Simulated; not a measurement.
# Real and imaginary parts of ε for MgS

Niningerite (MgS), space group Fm3̄m (No. 225), with a = 5.203 Å. The run used LDA, from independent transitions between the bands, on a mesh of 10 × 10 × 10 k-points, with Gaussian lines of 0.25 eV full width.

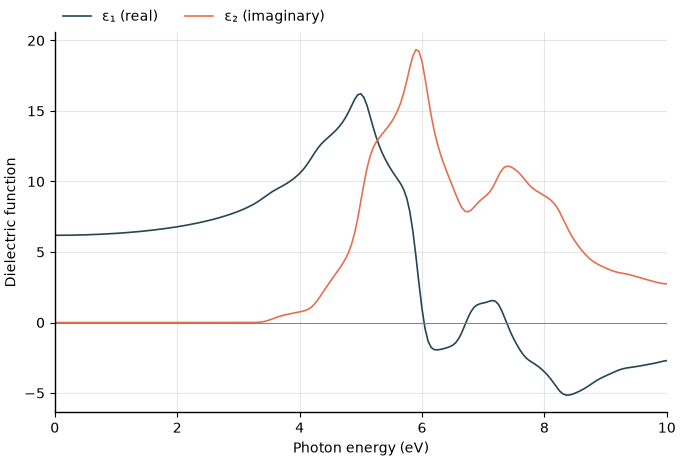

The curve of ε₁ starts from ε∞ = 6.18, which gives a refractive index of 2.49 for light well below the gap. ε₂ is largest at 5.9 eV, where it reaches 19.3, with a further clear peak at 7.4 eV. ε₁ first turns negative at 6.0 eV. The smallest vertical gap on the mesh is 3.48 eV.

Weak waves in the curves can still stem from the k-mesh. The attraction between electron and hole is left out; it would move strength to lower energies. Local fields are left out too. The smallest gap of all, 2.77 eV on the mesh, is indirect; the weak absorption that sets in there needs phonons and is missing here. LDA as a rule gives too small gaps, so direct absorption probably starts at a higher energy in the real crystal.

Unless a measurement is named, the values are calculated.

Run time: 3.5 s on 4 threads of Intel Xeon 6975P-C (Granite Rapids), shared host (SCF and optical response, LDA, MgS, 2 atoms, k-mesh 7×7×7, cutoff 420 eV, dense mesh 10×10×10).
